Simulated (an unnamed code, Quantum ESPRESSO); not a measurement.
**MnSe (Fm-3m): electron–phonon coupling with Quantum ESPRESSO**

What λ does ph.x give for MnSe (Fm-3m), and how does it hang on the broadening? The first relaxation steps of the session are not shown, so no cell shown is the starting entry, unless a step says so.

Method: DFT PBEsol, scalar-relativistic, plane waves, PAW, in the first sound run; inputs show where later runs differ, in the unnamed code and Quantum ESPRESSO 7.5.

**1. The cell after earlier relaxation steps**

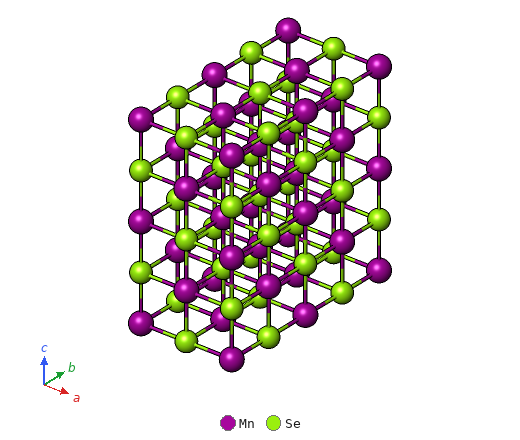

Start, viewed from a free direction; manganese purple, selenium green. 1×2×2 cells are drawn. This picture shows the conventional cell, with its axes. Some periodic images of atoms are drawn too.

**2. Relaxing cell and atoms**

The cell moved far, so the relaxation is started again from the new cell to confirm it. Earlier relaxation steps are not shown.

Input file input.yaml:

```yaml
crystal:
  lattice:
    - [0.0, 2.6114030516, 2.6114030516]
    - [2.6114030516, 0.0, 2.6114030516]
    - [2.6114030516, 2.6114030516, 0.0]
  atoms:
    - { symbol: Mn, position: [0.0, 0.0, 0.0], spin: 4.27 }
    - { symbol: Se, position: [0.5, 0.5, 0.5] }
kpoints:
  mp_grid: { grid: [10, 10, 10] }
hamiltonian:
  xc: pbesol
scf:
  occupations: { method: gaussian, width: 0.1 }
output:
  forces: true
  stress: true
  eigenvalues: true
  populations: true
magnetization:
  spin_polarized: true
relax:
  adjacent_minimum: "off"
  f_tol: 0.005
  max_steps: 80
  cell: { stress_tol: 0.05 }
```

Command:

```sh
dft run input.yaml --threads 4 --pin off --max-ram 8192MiB --backend cpu --events-out ev --progress --plain --runs-dir out
```

The log of the run:

```text
[the first part of the log is left out]
  E_ewald      = -3761.182621
  E_core_change = 1.178101  (= ΣΔE_core)
  E_smearing   = -0.005907  (= −TS)
  E_closure    = -0.000000  (closes the sum)
  Σ components = -9293.431217   (vs F -9293.431217, Δ=0.00e0)
--- Forces (eV/Å), atoms counted from 1 ---
  atom   1  Mn    -0.00000000     0.00000000     0.00000000
  atom   2  Se    -0.00000000     0.00000000     0.00000000
  max |Σ_I F_I| component: 5.32e-30 eV/Å
--- Stress (GPa, compression-positive) ---
       -0.044369       0.000000      -0.000000
        0.000000      -0.044369      -0.000000
        0.000000       0.000000      -0.044369
  P = ⅓ Tr σ = -0.0444 GPa (-0.444 kbar)
--- Band table (eV; the first three rows and the last of 94) ---
  k-point 0 ↑: bands = ["-68.4388", "-37.3225", "-37.3225", "-37.3225", "-35.3613", "-35.3613", "-35.3515", "-35.3515", "-35.3515", "-2.3752", "9.6619", "9.6619", "9.6619", "9.7584", "9.7584", "11.4518", "11.4518", "11.4518", "14.9057", "21.6549", "21.6549", "21.6549"]
  k-point 1 ↑: bands = ["-68.4387", "-37.3233", "-37.3228", "-37.3228", "-35.3610", "-35.3610", "-35.3514", "-35.3514", "-35.3514", "-2.2653", "9.3872", "9.4333", "9.4333", "9.7271", "9.7271", "10.8752", "11.8137", "11.8137", "15.6965", "20.5752", "21.5782", "21.5782"]
  k-point 2 ↑: bands = ["-68.4386", "-37.3256", "-37.3237", "-37.3237", "-35.3602", "-35.3602", "-35.3513", "-35.3512", "-35.3512", "-1.9542", "8.2834", "8.8985", "8.8985", "9.8548", "9.8548", "10.4726", "12.5021", "12.5021", "16.6417", "20.0294", "20.6674", "20.6674"]
  k-point 46 ↓: bands = ["-64.2586", "-35.3431", "-35.3420", "-35.3361", "-35.3356", "-35.3350", "-33.2225", "-33.2206", "-33.2168", "-0.4502", "7.5000", "8.2097", "8.6271", "13.3627", "13.8494", "13.9571", "14.2100", "14.2757", "18.1299", "20.4893", "21.4113", "21.8328"]
--- Relaxed structure (1 steps of the walk, 1 accepted, 1 SCFs on fresh bases) ---
  F+E_penalty+E_count = -9293.43121669 eV   max|allowed force component| = 1.150e-30 eV/Å   (the final SCF, on the basis selected at the relaxed cell)
  cell:  # Å, volume = 35.6165 Å³
    - [0.0, 2.6114030516, 2.6114030516]
    - [2.6114030516, 0.0, 2.6114030516]
    - [2.6114030516, 2.6114030516, 0.0]
  atoms:
    - { symbol: Mn, position: [0.0, 0.0, 0.0] }
    - { symbol: Se, position: [0.5, 0.5, 0.5] }
--- Löwdin populations: 2 sites ---
  site symbol       q [e]    m [muB]
     0     Mn     14.1557     4.1054
     1     Se     16.6776     0.1396
  spilling = 0.005377 (of n_electrons = 31.000000)
```

The job ended after 6 s (4 threads of Arm Neoverse N1, shared host; peak memory 0.38 GiB; 21 s of CPU time).

Little changed from the start: no atom moved by 0.005 Å and no cell edge by 0.1 %.

Numbers from this step:

| Property | Result |
| --- | --- |
| magnetization | 4.267 μB |
| absolute magnetization | 4.271 μB |
| site moments | 3.886, 0.06831 μB |
| pressure | -0.04437 GPa |
| volume per atom | 17.81 Å³ |
| metallic on mesh | yes |
| gap on the k-mesh | 0 eV |

The largest force is now zero by symmetry and the largest stress component 0.044 GPa.

**3. Ground state with pw.x**

ph.x needs a tightly converged ground state on the same k mesh; the cell is that of the step before.

This step: DFT PBEsol, scalar-relativistic, plane waves, GBRV ultrasoft pseudopotentials (Quantum ESPRESSO 7.5).

Input file pw.in:

```
&CONTROL
  calculation = 'scf'
  prefix      = 'x'
  outdir      = './tmp'
  pseudo_dir  = './pseudo'
  tprnfor     = .true.
  tstress     = .true.
/
&SYSTEM
  ibrav                     = 0
  nat                       = 2
  ntyp                      = 2
  ecutwfc                   = 52.0
  ecutrho                   = 416.0
  occupations               = 'smearing'
  smearing                  = 'mv'
  degauss                   = 0.01469973
  nbnd                      = 20
  nspin                     = 2
  starting_magnetization(1) = 0.285
/
&ELECTRONS
  conv_thr    = 1.0d-11
  mixing_beta = 0.5
/
ATOMIC_SPECIES
 Mn     54.9380  Mn.upf
 Se     78.9710  Se.upf
CELL_PARAMETERS angstrom
     0.000000000    2.611403052    2.611403052
     2.611403052    0.000000000    2.611403052
     2.611403052    2.611403052    0.000000000
ATOMIC_POSITIONS crystal
 Mn     0.000000000   0.000000000   0.000000000
 Se     0.500000000   0.500000000   0.500000000
K_POINTS automatic
 8 8 8 0 0 0
```

Command:

```sh
OMP_NUM_THREADS=1 mpirun -n 4 pw.x -nk 4 -in pw.in > pw.x.log
```

The log of the run:

```text
Program PWSCF v.7.5

     This program is part of the open-source Quantum ESPRESSO suite
     for quantum simulation of materials; please cite
         "P. Giannozzi et al., J. Phys.:Condens. Matter 21 395502 (2009);
         "P. Giannozzi et al., J. Phys.:Condens. Matter 29 465901 (2017);
         "P. Giannozzi et al., J. Chem. Phys. 152 154105 (2020);
     in publications or presentations arising from this work. More details at

     Message from routine setup:
     using ibrav=0 with symmetry is DISCOURAGED, use correct ibrav instead

     G-vector sticks info
     --------------------
     sticks:   dense  smooth     PW     G-vecs:    dense   smooth      PW
     Sum        1393     691    211                34333    12051    2085

     Using Slab Decomposition

     bravais-lattice index     =            0
     lattice parameter (alat)  =       6.9789  a.u.
     unit-cell volume          =     240.3523 (a.u.)^3
     number of atoms/cell      =            2
     number of atomic types    =            2
     number of electrons       =        21.00
     number of Kohn-Sham states=           20
     kinetic-energy cutoff     =      52.0000  Ry
     charge density cutoff     =     416.0000  Ry
     scf convergence threshold =      1.0E-11
     mixing beta               =       0.5000
     number of iterations used =            8  plain     mixing
     Exchange-correlation= SLA  PW   PSX  PSC
                           (   1   4  10   8   0   0   0)

     celldm(1)=   6.978913  celldm(2)=   0.000000  celldm(3)=   0.000000
     celldm(4)=   0.000000  celldm(5)=   0.000000  celldm(6)=   0.000000

     crystal axes: (cart. coord. in units of alat)
               a(1) = (   0.000000   0.707107   0.707107 )
               a(2) = (   0.707107   0.000000   0.707107 )
               a(3) = (   0.707107   0.707107   0.000000 )

     reciprocal axes: (cart. coord. in units 2 pi/alat)
               b(1) = ( -0.707107  0.707107  0.707107 )
               b(2) = (  0.707107 -0.707107  0.707107 )
               b(3) = (  0.707107  0.707107 -0.707107 )

     PseudoPot. # 1 for Mn read from file:
     ./pseudo/Mn.upf
     Pseudo is Ultrasoft + core correction, Zval = 15.0
     Using radial grid of  859 points,  6 beta functions with:
                l(1) =   0
                l(2) =   0
                l(3) =   1
                l(4) =   1
                l(5) =   2
                l(6) =   2
     Q(r) pseudized with  8 coefficients,  rinner =    0.950   0.950   0.950
                                                       0.950   0.950

     PseudoPot. # 2 for Se read from file:
     ./pseudo/Se.upf
     Pseudo is Ultrasoft + core correction, Zval =  6.0
     Using radial grid of  877 points,  6 beta functions with:
                l(1) =   0
                l(2) =   0
                l(3) =   1
                l(4) =   1
                l(5) =   2
                l(6) =   2
     Q(r) pseudized with  8 coefficients,  rinner =    1.300   1.300   1.300
                                                       1.300   1.300

     atomic species   valence    mass     pseudopotential
     Mn               15.00    54.93800     Mn( 1.00)
     Se                6.00    78.97100     Se( 1.00)

     Starting magnetic structure
     atomic species   magnetization
     Mn              0.285
     Se              0.000

     48 Sym. Ops., with inversion, found

   Cartesian axes

     site n.     atom                  positions (alat units)
         1        Mn     tau(   1) = (   0.0000000   0.0000000   0.0000000  )
         2        Se     tau(   2) = (   0.7071068   0.7071068   0.7071068  )

     number of k points=    29  Marzari-Vanderbilt smearing, width (Ry)=  0.0147
                       cart. coord. in units 2pi/alat
        k(    1) = (   0.0000000   0.0000000   0.0000000), wk =   0.0019531
        k(    2) = (   0.0883883   0.0883883  -0.0883883), wk =   0.0156250
        k(    3) = (   0.1767767   0.1767767  -0.1767767), wk =   0.0156250
        k(    4) = (   0.2651650   0.2651650  -0.2651650), wk =   0.0156250
        k(    5) = (  -0.3535534  -0.3535534   0.3535534), wk =   0.0078125
        k(    6) = (   0.1767767   0.0000000   0.0000000), wk =   0.0117188
        k(    7) = (   0.2651650   0.0883883  -0.0883883), wk =   0.0468750
        k(    8) = (   0.3535534   0.1767767  -0.1767767), wk =   0.0468750
        k(    9) = (  -0.2651650  -0.4419417   0.4419417), wk =   0.0468750
        k(   10) = (  -0.1767767  -0.3535534   0.3535534), wk =   0.0468750
        k(   11) = (  -0.0883883  -0.2651650   0.2651650), wk =   0.0468750
        k(   12) = (   0.0000000  -0.1767767   0.1767767), wk =   0.0234375
        k(   13) = (   0.3535534   0.0000000   0.0000000), wk =   0.0117188
        k(   14) = (   0.4419417   0.0883883  -0.0883883), wk =   0.0468750
        k(   15) = (  -0.1767767  -0.5303301   0.5303301), wk =   0.0468750
        k(   16) = (  -0.0883883  -0.4419417   0.4419417), wk =   0.0468750
[...]
k(   22) = (   0.3535534   0.1767767   0.0000000), wk =   0.0468750
        k(   23) = (  -0.2651650  -0.4419417   0.6187184), wk =   0.0937500
        k(   24) = (  -0.1767767  -0.3535534   0.5303301), wk =   0.0468750
        k(   25) = (  -0.1767767  -0.5303301   0.7071068), wk =   0.0468750
        k(   26) = (  -0.0883883  -0.4419417   0.6187184), wk =   0.0937500
        k(   27) = (   0.0000000  -0.3535534   0.5303301), wk =   0.0468750
        k(   28) = (  -0.7071068   0.1767767  -0.0000000), wk =   0.0234375
        k(   29) = (  -0.7071068   0.3535534   0.0000000), wk =   0.0117188

     Dense  grid:    34333 G-vectors     FFT dimensions: (  45,  45,  45)

     Smooth grid:    12051 G-vectors     FFT dimensions: (  36,  36,  36)

     Check: negative core charge=   -0.000019
     Generating pointlists ...
     new r_m :   0.2917 (alat units)  2.0356 (a.u.) for type    1
     new r_m :   0.2917 (alat units)  2.0356 (a.u.) for type    2

     Initial potential from superposition of free atoms

     starting charge      20.4999, renormalised to      21.0000
     Starting wfcs are   17 randomized atomic wfcs +    3 random wfcs

     Self-consistent Calculation

     iteration #  1     ecut=    52.00 Ry     beta= 0.50
     Davidson diagonalization with overlap
     ethr =  1.00E-02,  avg # of iterations =  5.9

     total energy              =    -254.10023267 Ry
     estimated scf accuracy    <       0.68345997 Ry

     total magnetization       =     4.20 Bohr mag/cell
[...]
k = 0.1768 0.0000 0.0000 (  1503 PWs)   bands (ev):

   -70.2700 -39.1419 -39.1413 -39.1413  -3.7841   7.0312   7.7872   7.7872
     7.8359   8.0628   9.7785   9.8107   9.8107  14.9228  18.4905  19.0725
    19.8929  19.8929  23.0489  23.8688

          k = 0.2652 0.0884-0.0884 (  1515 PWs)   bands (ev):

   -70.2699 -39.1442 -39.1418 -39.1415  -3.4256   6.1038   7.1606   7.3378
     7.9855   8.2197   8.9827  10.1375  10.8148  15.9832  17.2147  18.0411
    19.5465  20.7130  23.2890  23.3861

          k = 0.3536 0.1768-0.1768 (  1497 PWs)   bands (ev):

   -70.2697 -39.1471 -39.1421 -39.1420  -2.8887   4.8796   6.4905   6.7768
     8.2011   8.4241   8.8234  10.7993  11.3789  15.4985  16.1856  18.4655
    19.2427  22.0262  23.6309  24.3454

          k =-0.2652-0.4419 0.4419 (  1518 PWs)   bands (ev):

[...]
20.7718  22.5973  25.0214  25.1176

          k =-0.1768-0.3536 0.3536 (  1517 PWs)   bands (ev):

[...]
20.4728  23.0010  23.0869  25.7033

          k =-0.0884-0.2652 0.2652 (  1524 PWs)   bands (ev):

[...]
18.7363  21.2724  23.1746  24.4142

          k = 0.0000-0.1768 0.1768 (  1512 PWs)   bands (ev):

[...]
19.0044  20.3561  22.6718  22.9741

          k = 0.3536 0.0000 0.0000 (  1523 PWs)   bands (ev):

[...]
20.5597  20.5597  24.6198  26.2751

          k = 0.4419 0.0884-0.0884 (  1519 PWs)   bands (ev):

[...]
20.5015  22.2931  25.3469  26.2006

          k =-0.1768-0.5303 0.5303 (  1527 PWs)   bands (ev):

[...]
19.6249  23.4643  25.4748  26.4686

          k =-0.0884-0.4419 0.4419 (  1527 PWs)   bands (ev):

[...]
19.8689  23.1237  23.1322  26.0374

          k = 0.0000-0.3536 0.3536 (  1522 PWs)   bands (ev):

[...]
k = 0.5303-0.0000 0.0000 (  1524 PWs)   bands (ev):

[...]
k =-0.0884-0.6187 0.6187 (  1534 PWs)   bands (ev):

[...]
k = 0.0000-0.5303 0.5303 (  1528 PWs)   bands (ev):

[...]
k =-0.7071 0.0000 0.0000 (  1524 PWs)   bands (ev):

[...]
k = 0.3536 0.1768 0.0000 (  1520 PWs)   bands (ev):

[...]
k =-0.2652-0.4419 0.6187 (  1525 PWs)   bands (ev):

[...]
k =-0.1768-0.3536 0.5303 (  1530 PWs)   bands (ev):

[...]
k =-0.1768-0.5303 0.7071 (  1527 PWs)   bands (ev):

[...]
k =-0.0884-0.4419 0.6187 (  1522 PWs)   bands (ev):

[...]
k = 0.0000-0.3536 0.5303 (  1525 PWs)   bands (ev):

[...]
k =-0.7071 0.1768-0.0000 (  1532 PWs)   bands (ev):

[...]
k =-0.7071 0.3536 0.0000 (  1540 PWs)   bands (ev):

[...]
------ SPIN DOWN ----------

          k = 0.0000 0.0000 0.0000 (  1471 PWs)   bands (ev):

[...]
k = 0.0884 0.0884-0.0884 (  1501 PWs)   bands (ev):

[...]
k = 0.1768 0.1768-0.1768 (  1525 PWs)   bands (ev):

[...]
k = 0.2652 0.2652-0.2652 (  1510 PWs)   bands (ev):

[...]
k =-0.3536-0.3536 0.3536 (  1502 PWs)   bands (ev):

[...]
k = 0.1768 0.0000 0.0000 (  1503 PWs)   bands (ev):

[...]
k = 0.2652 0.0884-0.0884 (  1515 PWs)   bands (ev):

[...]
k = 0.3536 0.1768-0.1768 (  1497 PWs)   bands (ev):

[...]
k =-0.2652-0.4419 0.4419 (  1518 PWs)   bands (ev):

[...]
k =-0.1768-0.3536 0.3536 (  1517 PWs)   bands (ev):

[...]
k =-0.0884-0.2652 0.2652 (  1524 PWs)   bands (ev):

[...]
k = 0.0000-0.1768 0.1768 (  1512 PWs)   bands (ev):

[...]
k = 0.3536 0.0000 0.0000 (  1523 PWs)   bands (ev):

[...]
k = 0.4419 0.0884-0.0884 (  1519 PWs)   bands (ev):

[...]
k =-0.1768-0.5303 0.5303 (  1527 PWs)   bands (ev):

[...]
k =-0.0884-0.4419 0.4419 (  1527 PWs)   bands (ev):

[...]
k = 0.0000-0.3536 0.3536 (  1522 PWs)   bands (ev):

[...]
k = 0.5303-0.0000 0.0000 (  1524 PWs)   bands (ev):

[...]
k =-0.0884-0.6187 0.6187 (  1534 PWs)   bands (ev):

[...]
k = 0.0000-0.5303 0.5303 (  1528 PWs)   bands (ev):

[...]
k =-0.7071 0.0000 0.0000 (  1524 PWs)   bands (ev):

[...]
k = 0.3536 0.1768 0.0000 (  1520 PWs)   bands (ev):

[...]
21.0602  21.7156  25.5807  26.0080

          k =-0.2652-0.4419 0.6187 (  1525 PWs)   bands (ev):

[...]
20.7949  23.2393  26.2745  26.4473

          k =-0.1768-0.3536 0.5303 (  1530 PWs)   bands (ev):

[...]
20.7513  23.8170  25.5655  26.9070

          k =-0.1768-0.5303 0.7071 (  1527 PWs)   bands (ev):

[...]
22.8338  23.2818  26.8544  27.9466

          k =-0.0884-0.4419 0.6187 (  1522 PWs)   bands (ev):

   -65.7809 -34.7614 -34.7587 -34.7560  -2.0908   5.6362   6.5400   7.5227
    11.6335  12.3538  12.4945  12.7138  12.8839  16.1578  18.6353  19.6107
    21.1850  24.1458  26.0308  27.8647

          k = 0.0000-0.3536 0.5303 (  1525 PWs)   bands (ev):

   -65.7809 -34.7608 -34.7592 -34.7553  -2.1323   5.6007   6.4235   7.6049
    12.1067  12.1266  12.4385  12.6628  13.3274  16.8848  18.1274  19.3436
    20.7960  23.7536  24.7441  28.8894

          k =-0.7071 0.1768-0.0000 (  1532 PWs)   bands (ev):

   -65.7809 -34.7622 -34.7578 -34.7569  -2.0795   5.5346   7.2685   7.4348
    11.0458  12.1649  12.5524  12.6234  12.7224  14.7893  18.3976  21.6233
    22.0608  25.1836  26.5966  27.2585

          k =-0.7071 0.3536 0.0000 (  1540 PWs)   bands (ev):

   -65.7809 -34.7600 -34.7600 -34.7569  -2.0293   6.2146   6.2146   6.9332
    12.1268  12.1268  12.2746  12.6241  12.6832  17.4221  18.8269  19.4559
    19.4559  26.0548  26.0548  27.2384

     the Fermi energy is    11.3449 ev

!    total energy              =    -254.42115511 Ry
     estimated scf accuracy    <          5.4E-12 Ry
     smearing contrib. (-TS)   =      -0.00042220 Ry
     internal energy E=F+TS    =    -254.42073291 Ry

     The total energy is F=E-TS. E is the sum of the following terms:
     one-electron contribution =    -131.64330212 Ry
     hartree contribution      =      74.30364135 Ry
     xc contribution           =     -55.96181713 Ry
     ewald contribution        =    -141.11925502 Ry

     total magnetization       =     4.43 Bohr mag/cell
     absolute magnetization    =     4.43 Bohr mag/cell

     convergence has been achieved in  13 iterations

     negative rho (up, down):  0.000E+00 1.454E-04

     Forces acting on atoms (cartesian axes, Ry/au):

     atom    1 type  1   force =    -0.00000000   -0.00000000    0.00000000
     atom    2 type  2   force =     0.00000000    0.00000000   -0.00000000

     Total force =     0.000000     Total SCF correction =     0.000000

     Computing stress (Cartesian axis) and pressure

     negative rho (up, down):  0.000E+00 1.454E-04
          total   stress  (Ry/bohr**3)                   (kbar)     P=       16.73
   0.00011372   0.00000000   0.00000000           16.73        0.00        0.00
   0.00000000   0.00011372   0.00000000            0.00       16.73        0.00
   0.00000000   0.00000000   0.00011372            0.00        0.00       16.73

     Writing all to output data dir ./tmp/x.save/ :
     XML data file, charge density, pseudopotentials, collected wavefunctions

   JOB DONE.
```

This step gave:

```yaml
pressure: 1.673 GPa
magnetization: 4.43 μB
```

With these potentials, mesh and smearing the cell is at 1.7 GPa, so it is not at its own rest, or the cutoff leaves a Pulay stress.

[end of part 1 of 4]

[Logs are printed without paths, hosts, clocks, repeated set-up lines and the standing remarks that a program may print on its own settings, such as how far it seeks lower states.]

[Hosts, paths, dates, database ids (printed as entryN), source tags and the programs' standing remarks are cut or masked in the printed files.]
